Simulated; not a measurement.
## Bi2Te3 (Tellurobismuthite): band gap by G0W0 on PBE

Wanted: the gap of Bi2Te3 (Tellurobismuthite) with a many-body correction, and the time that it takes.

Method: PBE, then G0W0 on it, plane waves, PAW.

**The experiments to reproduce.**

- Gap 175 ± 10 meV: direct gap in the mirror planes; Landau level spectroscopy, quoted from earlier work; film (quoted in “Electronic band structure of Sb2Te3”, 2023, arxiv:2312.07402).

- Gap 0.17 eV: experimental band gap; bulk crystal (literature value for pristine bulk) (quoted in “Vacancy and Antisite-Induced Ferromagnetism in Liquid-Phase Exfoliated Bi2Te3”, 2024, arxiv:2412.10539).

- Gap 145 meV: indirect bulk gap, separation between bulk valence band and bulk conduction band from ARPES; ARPES (He I, 21.2 eV); 300 K; film (10 quintuple layer MBE film, air-exposed for 5 min so that the conduction band is occupied) on BaF2 (111) (“Intrinsic conduction through topological surface states of insulating Bi2Te3 epitaxial thin films”, 2014, arxiv:1410.1356).

- Gap 0.15 eV: experimental band gap, approximate, quoted from earlier work; bulk crystal (quoted in “Free-electron creation at the 60° twin boundary in Bi2Te3”, 2016, pmc:4990697).

- Gap 0.14 eV: indirect optical gap from Tauc plot; FTIR optical absorption; 300 K; ceramic (individual Bi2Te3) (“Metavalently bonded tellurides: the essence of improved thermoelectric performance in elemental Te”, 2024, pmc:11014947).

This is a selection; 1 further report is not listed.

## Step 1: Set-up

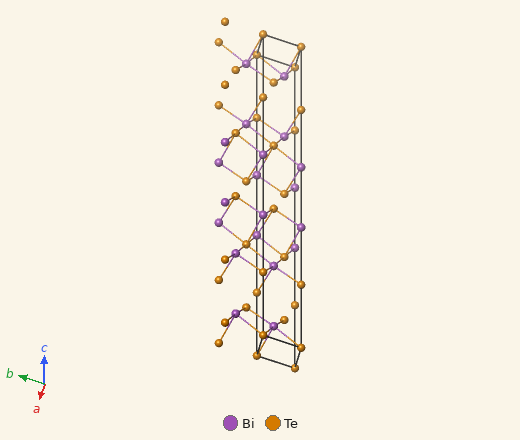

The cell as given, from a free direction (bismuth purple, tellurium orange). 1×2×1 cells are drawn. This picture shows the conventional cell, with its axes. Bonds to atoms that aren't drawn are left out. Some periodic images of atoms are drawn too.

The cell and positions come from the Crystallography Open Database and are kept as given unless a step says otherwise. Spin-orbit coupling is left out unless a step names it. The default PAW set here is soft_2. Its files were made with PBE.

## Step 2: The PBE band structure

Levels along a band path and on the mesh show where this functional puts the band edges.

This step: DFT, PBE, plane waves, PAW.

The input, input.yaml:

```yaml
crystal:
  lattice:
    - [2.193, 1.2661291403, 10.1656666667]
    - [-2.193, 1.2661291403, 10.1656666667]
    - [0.0, -2.5322582807, 10.1656666667]
  atoms:
    - { symbol: Bi, position: [0.4, 0.4, 0.4] }
    - { symbol: Bi, position: [0.6, 0.6, 0.6] }
    - { symbol: Te, position: [0.0, 0.0, 0.0] }
    - { symbol: Te, position: [0.2095, 0.2095, 0.2095] }
    - { symbol: Te, position: [0.7905, 0.7905, 0.7905] }
kpoints:
  mp_grid: { grid: [6, 6, 6] }
  band_path:
    path:
      - [[0.0, 0.0, 0.0], [0.5, 0.5, 0.5], [0.8229916075148, 0.1770083924852, 0.5]]
      - [[0.5000000000001, -0.177008392485, 0.1770083924853], [0.4999999999978, -2.138200636941e-12, -2.23375863537e-12], [0.0, 0.0, 0.0], [0.3385041962426, -0.3385041962426, 0.0]]
      - [[0.6614958037574, 1.147431983401e-13, 0.3385041962427], [0.5000000000021, 2.209809906517e-12, 0.5000000000022], [0.0, 0.0, 0.0]]
    npoints: 10
hamiltonian:
  xc: pbe
scf:
  occupations: { method: fermi_dirac, width: 0.02 }
  n_extra_bands: 5
output:
  forces: true
  stress: true
  eigenvalues: true
  write_density: true
  write_potential: true
  elf: true
  volumetric_format: npy
```

Run with:

```
$ dft run input.yaml --threads 3 --pin off --max-ram 64512MiB --backend cuda --events-out ev --progress --plain --runs-dir out --devices 1 --max-vram 24GiB  # rebuilt from the run's record
```

Numbers of over 12 decimals in the logs are rounded to 6 here.

What it wrote:

```text
basis.fft_grid_basis auto: the FFT boxes are laid along the combinations [[1, -1, 0], [0, 1, 0], [0, -1, 1]] of the cell's own vectors, 4.386, 10.476 and 4.386 Å long. The dense box has 30×72×30 points. Along the cell's own vectors, as sized, it would have 72×72×72, 5.76 times as many. Of the 12 symmetry operations that the crystal satisfies within crystal.symmetry.tolerance (time reversal apart; of a slab, those tha [...]
scf.n_extra_bands = 5 over 39 filled bands (N_el = 78.0): the run solves 44 bands
GPUs: using 1 of 1 available (devices: 1).
Engine: dft, x86_64-unknown-linux-gnu
Pseudopotentials: kind: paw
Pseudopotential: Bi, paw, valence charge 15, recommended cutoff 420 eV (normal), Bi.paw
Pseudopotential: Te, paw, valence charge 16, recommended cutoff 420 eV (normal), Te.paw
Functional definition: PBE
  parameter kappa = 0.804
  parameter beta = 0.066725
  exchange = pbe_x(kappa = kappa, mu = beta*pi^2/3)
  correlation = pbe_c(beta = beta)
device memory: the entry about to start is reckoned to put 2.9 GiB on a device that reports 78.6 GiB free (of which the cap on the GPU budget leaves the run 24.0 GiB)
GPU FFT provider: cuFFT
GPU libraries: cuBLAS 13.8.2, cuFFT 12.4.0, cuSOLVER 12.3.4
Crystal: 5 atoms, lattice volume = 169.357 Å³
Basis set: ecut = 420 eV, 3345 PW (Γ), FFT grids on a1−a2, a2, −a2+a3, exchange–correlation on 60×144×60 points (8 copies of the dense FFT grid, shifted against one another)
Bands: 44, of which v1, the nominal top of the filled ones, is band 39 counted from 1 (38 counted from 0)
Symmetry: 12 space group operations
Space group: R-3m (ITA 166), of the structure as read, at distance tolerance 5.5e-5 Å
k-points: 32 of 216
Non-local potential: Bi, projectors of the file, l = 0: 2, l = 1: 2, l = 2: 2, l = 3: 2
Non-local potential: Te, projectors of the file, l = 0: 2, l = 1: 2, l = 2: 2, l = 3: 2
PAW form: soft (Blöchl's): semilocal exchange-correlation on the pseudo side does not see the compensation charge
PAW one-centre angular grid: Bi, 590 points (default); XC on 64 Gauss nodes
PAW one-centre angular grid: Te, 590 points (default); XC on 64 Gauss nodes
Initial density: superposition of atomic densities (neutral atoms: chi_scale 0, normalization atom), corrected by the library's trained network
Initial wavefunctions: pseudopotential atomic-orbital guess
GPU buffer pool allocated for 64800 grid points (all kernels)
GPU transforms: local potential and band sums: pruned to the plane-wave sphere, on 30×72×30
Functional: x = pbe(κ = 0.804, μ = 0.219515), c = pbe(β = 0.066725)
SCF iter   1: F=—  HF=-45734.110486 eV  |F-HF|=—  |Δ(HF+E_count)|=         —  Δρ=9.92e-4  dr2=2.39e-3  ethr=1.77e-3  ⟨swp⟩=8.5  Hψ=5977  notcnv=0
preconditioner: auto → Resta (q_TF=auto, 2.398 Å⁻¹)  ε∞=5.0  [insulator: Δε(μ)=0.295 eV  Ē_g=7.574 eV  σ=0.020 eV  W_gap=1.00  n_scr=42 (ndim 8)  ℏωp=15.1 eV  f_vac=0.015  D(μ)=0.00/eV (n_scr^D=0)  ε∞_Penn≈5.0]
SCF iter   2: F=—  HF=-45734.108058 eV  |F-HF|=—  |Δ(HF+E_count)|=   2.43e-3  Δρ=5.25e-4  dr2=5.42e-4  ethr=3.07e-6  ⟨swp⟩=3.0  Hψ=3263  notcnv=0
SCF iter   3: F=—  HF=-45734.108427 eV  |F-HF|=—  |Δ(HF+E_count)|=   3.69e-4  Δρ=2.05e-4  dr2=1.11e-4  ethr=6.95e-7  ⟨swp⟩=2.0  Hψ=2176  notcnv=0
SCF iter   4: F=—  HF=-45734.108280 eV  |F-HF|=—  |Δ(HF+E_count)|=   1.47e-4  Δρ=8.15e-5  dr2=1.80e-5  ethr=1.43e-7  ⟨swp⟩=2.0  Hψ=1695  notcnv=0
SCF iter   5: F=—  HF=-45734.108667 eV  |F-HF|=—  |Δ(HF+E_count)|=   3.87e-4  Δρ=3.70e-5  dr2=4.11e-6  ethr=2.31e-8  ⟨swp⟩=2.0  Hψ=1856  notcnv=0
SCF iter   6: F=—  HF=-45734.108669 eV  |F-HF|=—  |Δ(HF+E_count)|=   1.64e-6  Δρ=9.41e-6  dr2=1.77e-7  ethr=5.27e-9  ⟨swp⟩=3.0  Hψ=2671  notcnv=0
SCF iter   7: F=-45734.108669 eV  HF=-45734.108669 eV  |F-HF|=1.02e-8  |Δ(HF+E_count)|=   2.67e-7  Δρ=2.25e-6  dr2=1.21e-8  ethr=1.28e-10  ⟨swp⟩=13.6  Hψ=14930  notcnv=0
SCF 1 converged in 7 iterations: F = -45734.108669 eV  dr2 = 1.21e-8
  greatest PAW one-centre occupation: 0.998 electrons in one spin orbital (limit 2), on the Te atom at site 3 (counted from 0), in its partial waves of l = 2
device memory: the entry about to start is reckoned to put 6.4 GiB on a device that reports 69.3 GiB free (of which the cap on the GPU budget leaves the run 24.0 GiB)
NSCF: frozen V_eff on 73 k-points, pencils in batches of 32, up to order 196
SCF converged after 7 iterations
Free energy (F): -45734.108669 eV
Harris-Foulkes:  -45734.108669 eV  (|F-HF|=1.02e-8)
Internal energy: -45734.108667 eV  (E = F + TS)
E sigma→0 (E₀):  -45734.108668 eV
Entropy (-TS):   -0.000002 eV (-0.000 meV/atom)
Fermi energy:    9.463569 eV
--- Per-component energies (eV) ---
  E_band       = -991.203441
  E_kinetic    = 1144.357257
  E_local      = -6864.285182  (includes V_loc(G=0)·N_el)
  E_nonlocal   = 191.558014
  E_hartree    = 3425.222833
  E_xc         = -676.521135
  E_vxc        = -601.948149  (∫ρ·V_xc dr)
  E_paw        = -35312.415321  (= ΣΔE_a)
  E_vpaw       = -1711.330630  (= ΣTr[D̂ρ^β])
  E_aug_tail   = -0.001460  (compensation charges beyond the density's cutoff)
  E_ewald      = -7642.023672
  E_smearing   = -0.000002  (= −TS)
  E_closure    = 0.000000  (closes the sum)
  Σ components = -45734.108669   (vs F -45734.108669, Δ=0.00e0)
--- Forces (eV/Å), atoms counted from 1 ---
  atom   1  Bi     0.00000000    -0.00000000     0.02504777
  atom   2  Bi     0.00000000     0.00000000    -0.02504777
  atom   3  Te    -0.00000000    -0.00000000    -0.00000000
  atom   4  Te     0.00000000    -0.00000000     0.03813222
  atom   5  Te     0.00000000     0.00000000    -0.03813222
  max |Σ_I F_I| component: 1.39e-17 eV/Å
--- Stress (GPa, compression-positive) ---
        1.960041       0.000000      -0.000000
        0.000000       1.960041       0.000000
       -0.000000       0.000000       1.784027
  P = ⅓ Tr σ = 1.9014 GPa (19.014 kbar)
--- Band table (eV; the first three rows and the last of 32) ---
  k-point 0: bands = [... 35 lower, 7.6100, 8.4485, 8.4485, 9.3176, 9.6095, 9.9686, 9.9686, 11.2879, ... 1 higher]
  k-point 1: bands = [... 35 lower, 7.8743, 8.2304, 8.3334, 8.7676, 10.4825, 10.6847, 10.8197, 11.3400, ... 1 higher]
  k-point 2: bands = [... 35 lower, 6.7631, 7.9077, 8.3818, 8.7047, 10.1797, 10.5791, 11.1348, 12.0572, ... 1 higher]
  k-point 31: bands = [... 35 lower, 7.9047, 8.1573, 8.1573, 8.8751, 10.1606, 10.4508, 10.4508, 10.9608, ... 1 higher]
```

The job ended after 5.6 s (1 × NVIDIA H100 80GB HBM3 (shared by 3 runs) with 3 threads of AMD EPYC 7R13 (Zen 3), shared host; peak memory 1.1 GiB).

In the SCF lines HF is the Harris–Foulkes energy and dr2 the Hartree energy of the density residual, in eV; the loop may stop once dr2 is under the threshold and the program's other checks hold. Hψ counts applications of the Hamiltonian.

This step gave:

```
pressure             : 1.901 GPa
filled bands         : 39
gap                  : 0.2919 eV
valence top at       : Γ
conduction bottom at : Γ
least direct gap     : 0.2919 eV
```

Over mesh and path the gap is 0.292 eV, direct, at k = Γ.

The electronic bands at the labelled points (eV, zero at the top of the highest nominally filled band):

| point | band 36 | band 37 | band 38 | band 39 | band 40 | band 41 | band 42 | band 43 |
| --- | --- | --- | --- | --- | --- | --- | --- | --- |
| Γ | -1.71 | -0.87 | -0.87 | 0.00 | 0.29 | 0.65 | 0.65 | 1.97 |
| T | -1.41 | -1.16 | -1.16 | -0.44 | 0.84 | 1.13 | 1.13 | 1.64 |
| H2 | -2.56 | -1.95 | -0.98 | -0.78 | 1.20 | 1.45 | 2.52 | 3.24 |
| jump to H0 | -2.56 | -1.95 | -0.98 | -0.78 | 1.20 | 1.45 | 2.52 | 3.24 |
| L | -2.91 | -2.42 | -0.92 | -0.51 | 0.58 | 1.06 | 2.75 | 2.79 |
| Γ | -1.71 | -0.87 | -0.87 | 0.00 | 0.29 | 0.65 | 0.65 | 1.97 |
| S0 | -2.97 | -1.62 | -1.39 | -0.65 | 1.08 | 2.01 | 2.05 | 3.63 |
| jump to S2 | -2.97 | -1.62 | -1.39 | -0.65 | 1.08 | 2.01 | 2.05 | 3.63 |
| F | -1.99 | -1.82 | -1.55 | -0.96 | 0.85 | 1.52 | 2.05 | 2.65 |
| Γ | -1.71 | -0.87 | -0.87 | 0.00 | 0.29 | 0.65 | 0.65 | 1.97 |

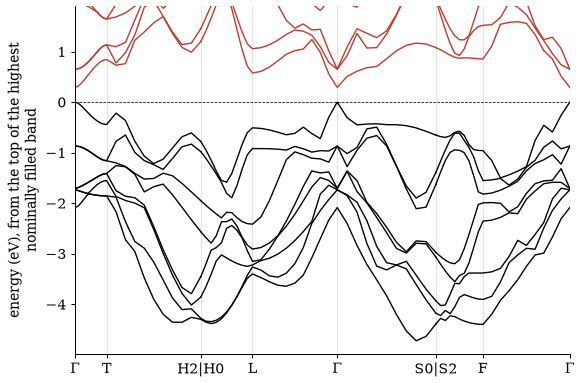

Electronic bands along the path; lines of filled and empty bands in two colours.

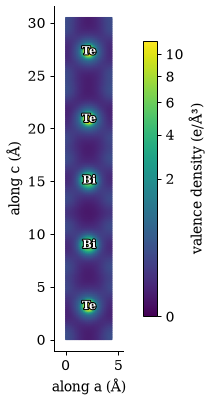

Valence density in the ac plane of the conventional cell at fractional y = 0.000, with atoms of Bi and Te within 0.2 Å of it. It is the smooth field of the valence electrons, not physical close to the nuclei. The map starts off the cell's origin, so that atoms lie inside it. The colour scale is stretched toward low values.

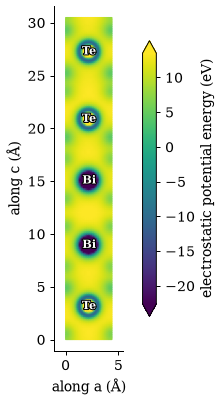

Electrostatic potential energy in the ac plane of the conventional cell at fractional y = 0.000, with atoms of Bi and Te within 0.2 Å of it. With pseudopotentials it is smooth inside the atoms' cores, unlike the true potential. The map starts off the cell's origin, so that atoms lie inside it.

## Step 3: G0W0 on the 4×4×4 mesh

G0W0 replaces the xc potential by a self-energy built once from the orbitals of the start. Levels are corrected in the window of bands that the input names, at points of the mesh.

This step: G0W0 on PBE, plane waves, PAW.

input.yaml, the sections that differ from step 2:

```yaml
kpoints:
  mp_grid: { grid: [4, 4, 4] }
scf:
  occupations: { method: fixed }
gw:
  n_empty_bands: 928
  ecut_chi: 180.0
  qp_bands: [v2, c2]
  qp_kpoints: band_edges
  screening: { model: contour_deformation }
# crystal, hamiltonian: as in step 2
# output: removed
```

What it wrote:

```text
GPUs: using 1 of 1 available (devices: 1).
[...]
GPU FFT provider: cuFFT
GPU libraries: cuBLAS 13.8.2, cuFFT 12.4.0, cuSOLVER 12.3.4
Crystal: 5 atoms, lattice volume = 169.357 Å³
Basis set: ecut = 420 eV, 3345 PW (Γ)
Bands: 47, of which v1, the nominal top of the filled ones, is band 39 counted from 1 (38 counted from 0)
Symmetry: 12 space group operations
[...]
k-points: 13 of 64
[...]
GPU buffer pool allocated for 373248 grid points (all kernels)
[...]
SCF iter   1: F=—  HF=-45734.113925 eV  |F-HF|=—  |Δ(HF+E_count)|=         —  Δρ=1.01e-3  dr2=2.67e-3  ethr=1.77e-3  ⟨swp⟩=5.2  Hψ=2030  notcnv=0  defer=71
[...]
SCF iter   7: F=-45734.111013 eV  HF=-45734.111013 eV  |F-HF|=1.02e-10  |Δ(HF+E_count)|=   2.63e-7  Δρ=2.79e-6  dr2=1.35e-8  ethr=1.28e-10  ⟨swp⟩=11.3  Hψ=2739  notcnv=0
SCF 1 converged in 7 iterations: F = -45734.111013 eV  dr2 = 1.35e-8
[...]
NSCF: frozen V_eff on 13 k-points
the band table was solved once the SCF had ended and its energy, with any forces and stress, was formed, with the checks that follow a solve (2522 applications of the Hamiltonian). They found nothing against the state; the energy, forces and stress were not computed again (output.eigenvalues in the input reference)
[...]
G₀W₀ screening: q 1/13
[... further progress lines ...]
[...]
SCF converged after 7 iterations
Free energy (F): -45734.111013 eV
[...]
Internal energy: -45734.111013 eV  (E = F + TS)
E sigma→0 (E₀):  -45734.111013 eV
Fermi energy:    9.314846 eV
[...]
--- Band table (eV; the first three rows and the last of 13) ---
  k-point 0: bands = [... 35 lower, 7.6072, 8.4498, 8.4498, 9.3148, 9.6120, 9.9675, 9.9675, 11.2870, ... 4 higher]
  k-point 1: bands = [... 35 lower, 7.2935, 8.3348, 8.4376, 8.7001, 10.3347, 10.7445, 10.7789, 11.8306, ... 4 higher]
  k-point 2: bands = [... 35 lower, 6.4065, 6.9024, 8.4003, 8.8063, 9.8946, 10.3731, 12.0634, 12.1010, ... 4 higher]
  k-point 12: bands = [... 35 lower, 7.9025, 8.1598, 8.1598, 8.8749, 10.1603, 10.4495, 10.4495, 10.9607, ... 4 higher]
--- G₀W₀: contour deformation, 8 samples at zero and on the imaginary axis and 1 off it, 64 q-points, 928 empty bands' worth ---
  eigenvalues of the whole cell's RPA ε∞ on this k-mesh (on a slab, of 1 + 4πα/V) = 47.3883, 47.3883, 54.4016; static W/v taken at q = 0 is 0.022304
  bands read: the sum over 967 bands ends inside a degenerate multiplet in 1 slot, whose members it reads at an even weight; the widest, k=12: bands 967 to 968 (counted from 1) at 1/2 each
  gw.qp_kpoints: band_edges: 8 of 13 stored k-points solved, in 1 pass; an edge of the gap read off the rows below is read off those points alone
    valence top: of the k-points left out ik 1 came nearest to being solved in a further pass, in band 39 (counted from 1, as in the quasiparticle table): it holds the edge there only if its correction is more favourable than any solved in that band by at least 0.576 eV; those differ by 0.093 eV
    conduction bottom: of the k-points left out ik 1 came nearest to being solved in a further pass, in band 40 (counted from 1, as in the quasiparticle table): it holds the edge there only if its correction is more favourable than any solved in that band by at least 0.689 eV; those differ by 0.061 eV
    ik  band        ε_KS         Σx   Σc(E_QP)       V_xc       Z   E_QP_lin       E_QP  E_QP is
     0    38      8.4498   -15.3293     0.9656   -13.8783  0.7385     7.9525     7.9644  root
     0    39      9.3148   -14.6093    -0.1622   -14.3399  0.7520     8.8758     8.8833  root
     0    40      9.6120   -10.0424    -3.0122   -12.8399  0.7699     9.3975     9.3973  root
     0    41      9.9675   -10.0316    -3.0734   -12.8830  0.7585     9.7459     9.7454  root
     2    38      8.4003   -15.2981     0.9608   -13.8473  0.7382     7.8996     7.9103  root
     2    39      8.8063   -14.7723     0.2716   -14.0409  0.7490     8.3378     8.3464  root
     2    40      9.8946    -9.8159    -3.1217   -12.7273  0.7683     9.6846     9.6843  root
     2    41     10.3731    -9.9764    -3.1526   -12.9172  0.7566    10.1620    10.1613  root
     5    38      7.5378   -14.3934     1.0862   -12.8380  0.7303     7.0583     7.0687  root
     5    39      8.8376   -15.2386     0.4740   -14.2995  0.7476     8.3636     8.3725  root
     5    40     10.4650   -10.2117    -3.3038   -13.3286  0.7581    10.2785    10.2782  root
     5    41     11.6061   -10.7247    -3.7361   -14.2691  0.7367    11.4158    11.4144  root
     6    38      7.7669   -15.1143     1.4111   -13.2243  0.7152     7.2850     7.2880  root
     6    39      8.3572   -14.8921     0.6745   -13.7322  0.7427     7.8616     7.8719  root
     6    40     10.1708    -9.5247    -3.0922   -12.3918  0.7667     9.9459     9.9457  root
     6    41     10.8363    -9.1620    -3.6185   -12.5481  0.7476    10.6048    10.6039  root
     7    38      8.3240   -15.2630     1.0286   -13.7551  0.7348     7.8331     7.8446  root
     7    39      9.0490   -14.2249    -0.1673   -13.9995  0.7526     8.6490     8.6562  root
     7    40      9.9222   -10.4819    -2.9830   -13.2168  0.7579     9.6748     9.6742  root
     7    41     10.1661   -10.1328    -3.1540   -13.0655  0.7527     9.9458     9.9449  root
     8    38      8.5427   -15.3730     0.9075   -13.9831  0.7403     8.0495     8.0603  root
     8    39      9.0360   -14.8756     0.1675   -14.2588  0.7509     8.5785     8.5867  root
     8    40      9.9891   -10.1436    -3.1803   -13.1225  0.7663     9.7880     9.7877  root
     8    41     10.4046   -10.1709    -3.2043   -13.1687  0.7544    10.1987    10.1981  root
    11    38      8.3857   -15.1129     0.7876   -13.8542  0.7396     7.9043     7.9147  root
    11    39      8.5816   -14.9679     0.4556   -14.0385  0.7473     8.0981     8.1078  root
    11    40     10.4636    -9.7587    -3.2776   -12.8345  0.7600    10.2622    10.2618  root
    11    41     10.4927    -9.8909    -3.2021   -12.8803  0.7602    10.2804    10.2800  root
    12    38      8.1598   -15.2913     1.1918   -13.6238  0.7278     7.6743     7.6842  root
    12    39      8.8749   -14.5522     0.1368   -14.0205  0.7475     8.4717     8.4800  root
    12    40     10.1603   -10.2181    -3.2523   -13.2340  0.7493     9.9247     9.9238  root
    12    41     10.4495   -10.2434    -3.3088   -13.3376  0.7443    10.2354    10.2350  root
```

The job ended after 88 s (1 × NVIDIA H100 80GB HBM3 (shared by 3 runs) with 3 threads; peak memory 3.8 GiB).

This step gave:

```
bands summed                                    : 967
RPA ε∞ on this mesh (eigenvalues)               : 47.39, 47.39, 54.40
plane waves in the screening matrix             : 941
q-points in the mesh                            : 64
G0W0 gap over the corrected points              : 0.5140 eV
k of the valence top                            : 0, 0, 0
k of the conduction bottom                      : 0, 0, 0
starting gap on the mesh                        : 0.2971 eV
Z at the valence top                            : 0.7520
Z at the conduction bottom                      : 0.7699
least direct G0W0 gap over the corrected points : 0.5140 eV
```

Over 8 of 13 irreducible mesh points the G0W0 gap is 0.514 eV, direct, at k = Γ. The PBE gap of this run on the mesh is 0.297 eV. The two states that bound the G0W0 gap lie that far apart at the start, so the correction of the gap is 0.514 − 0.297 = +0.217 eV. The start of this run differs from the step before in mesh (6×6×6 and 4×4×4) and occupations.

Labels follow the order of the start: v1 is the top filled band, c1 the lowest empty one; levels that stay degenerate share a row, the window can cut a multiplet, doubted levels are not marked in this list, bands outside the window were not corrected, and the list may be a part of the corrected levels. The levels before and after the correction (eV, zero at the valence-band top of each column):

|  | conduction bottom | valence top |
| --- | --- | --- |
| Kohn-Sham | 0.30 | 0.00 |
| G0W0 | 0.51 | 0.00 |

|  | level | occupation | energy (eV) |
| --- | --- | --- | --- |
| Kohn-Sham | Γ v2 | 2 | -0.865 |
| Kohn-Sham | Γ v1 | 2 | 0.000 |
| Kohn-Sham | Γ c1 | 0 | 0.297 |
| Kohn-Sham | Γ c2 | 0 | 0.653 |
| G0W0 | Γ v2 | 2 | -0.919 |
| G0W0 | Γ v1 | 2 | 0.000 |
| G0W0 | Γ c1 | 0 | 0.514 |
| G0W0 | Γ c2 | 0 | 0.862 |

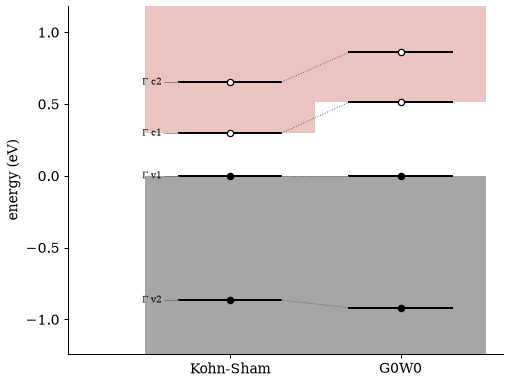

Levels before and after the correction. Shaded: valence and conduction bands. Filled marks are occupied levels, open marks empty ones.

The parts of the quasiparticle energy for the two states that bound the G0W0 gap, in eV on the run's own scale (QP = start + Σx + Σc − Vxc, with Σc at the quasiparticle energy):

| edge | k | band | start | Σx | Σc | Vxc | Z | QP |
| --- | --- | --- | --- | --- | --- | --- | --- | --- |
| valence top | Γ | 39 | 9.315 | −14.609 | −0.162 | −14.340 | 0.752 | 8.883 |
| conduction bottom | Γ | 40 | 9.612 | −10.042 | −3.012 | −12.840 | 0.770 | 9.397 |

[end of part 1 of 2]

[Paths, hosts, dates, memory and timing lines, banners, echoed tables and standing remarks are left out of the program output.]

[Logs are printed without paths, hosts, clocks, repeated set-up lines and the standing remarks that a program may print on its own settings, such as how far it seeks lower states.]

[Runs of the session that timed out or met a known fault of the program may be left out.]

[Cells called generated may have been cut or substituted from an entry of the Crystallography Open Database or the Materials Project.]

[Hosts, paths, dates, database ids (printed as entryN), source tags and the programs' standing remarks are cut or masked in the printed files.]

[Where an RPA ε∞ is given, it is that of the G0W0 mesh and is not shown converged in it. Names of k-points follow the symmetry that the program found, which can be lower than the space group named. Band edges on a path are those of the sampled points; other points can move an edge, and change direct to indirect where valleys lie close.]

[Hybrid gaps are those of their k-mesh and are not shown converged in it.]
